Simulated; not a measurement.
# Counting the atoms in a cell of GdBi

GdBi (space group Fm3̄m, No. 225); a = 6.297 Å. The picture shows the structure after relaxing cell and atoms with PBEsol.

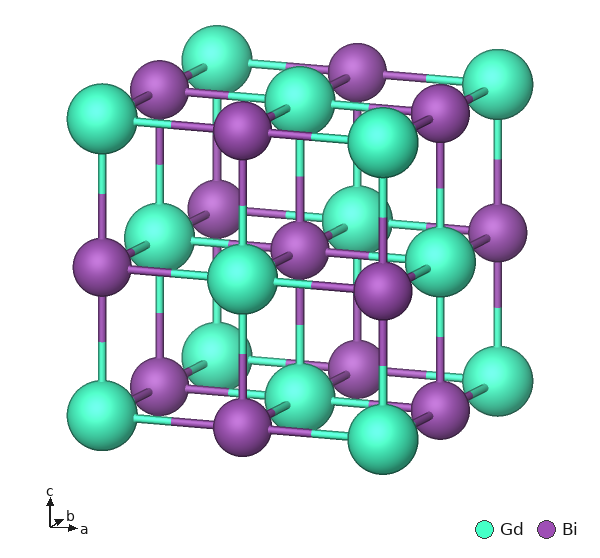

The picture shows more atoms than one cell owns: a corner is shared by eight cells, an edge by four and a face by two. That gives:

| element | place | drawn | share of each | atoms |
| --- | --- | --- | --- | --- |
| Gd | at a corner | 8 | 1/8 | 1 |
| Gd | on a face | 6 | 1/2 | 3 |
| Bi | on an edge | 12 | 1/4 | 3 |
| Bi | inside | 1 | 1 | 1 |

So the cell holds 4 Gd and 4 Bi, which is four formula units of GdBi.

Its volume is 249.67 Å³ and the atoms in it weigh 1464.92 u, so the density is 1464.92 × 1.6605 / 249.67 = 9.74 g/cm³.

The run (cell relaxation, PBEsol, spin-polarised, GdBi, 2 atoms, k-mesh 12×12×12, cutoff 420 eV) took 6.8 s on 8 threads of AMD EPYC 7R43 (Zen 3), shared host.
